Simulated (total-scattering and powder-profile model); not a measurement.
# What X-rays and neutrons weigh differently in Zn₃FeS₄

Zn₃FeS₄, trigonal, space group R3m (No. 160), with a = 3.835 Å and c = 37.703 Å (computed by DFT). Both functions were computed from this structure, cut at Q = 40 Å⁻¹.

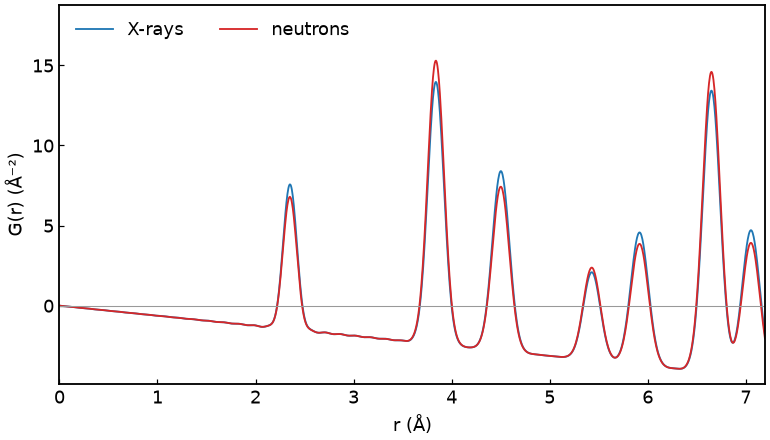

Every pair of atoms contributes at the same distance to both curves, but not with the same weight, since it counts by the product of what both atoms scatter. Fe–Fe pairs, nearest at 3.83 Å, have a weight of 1.34 with X-rays and 3.98 with neutrons (1 would be a pair of average scatterers). X-rays weigh atoms by their electrons (Zn 30, Fe 26 and S 16), neutrons by nuclear scattering lengths (Zn 5.7 fm, Fe 9.4 fm and S 2.8 fm). The run says nothing on whether this crystal structure is the stable one.
